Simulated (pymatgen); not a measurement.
# Reading strain from powder lines: SrAl₂

SrAl₂ (space group P4/nmm, No. 129), a = 4.465 Å and c = 7.901 Å (computed by DFT). Kinematic patterns for Cu Kα₁ radiation (1.5406 Å), computed for this cell and for copies with all axes scaled by +0.5 % and +2.0 %.

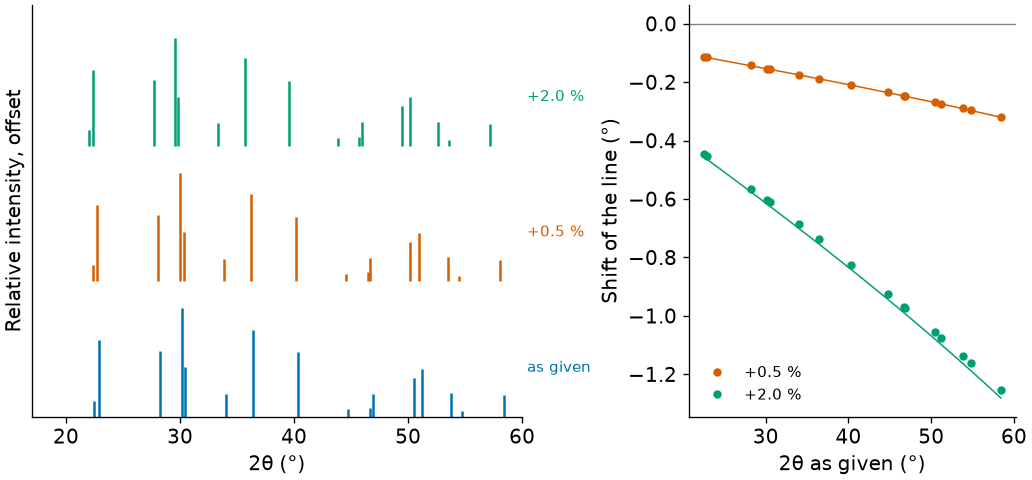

When every axis grows by 2.0 %, (002) at 22.49° moves by −0.45° and (220) at 58.41° by −1.25°. Differentiating Bragg's law gives Δ(2θ) = −2 tan θ · Δd/d (the curves on the right), so the same strain shifts lines at high angles most. That's why lattice constants are best taken from them. The structure is taken as given: this run doesn't tell whether it is the form that the compound takes at room conditions.

Measured cost of the runs behind these results (pymatgen, X-ray powder pattern, SrAl2): 3 runs, 1.3 s each, on 1 thread of Arm Neoverse V2, shared host.
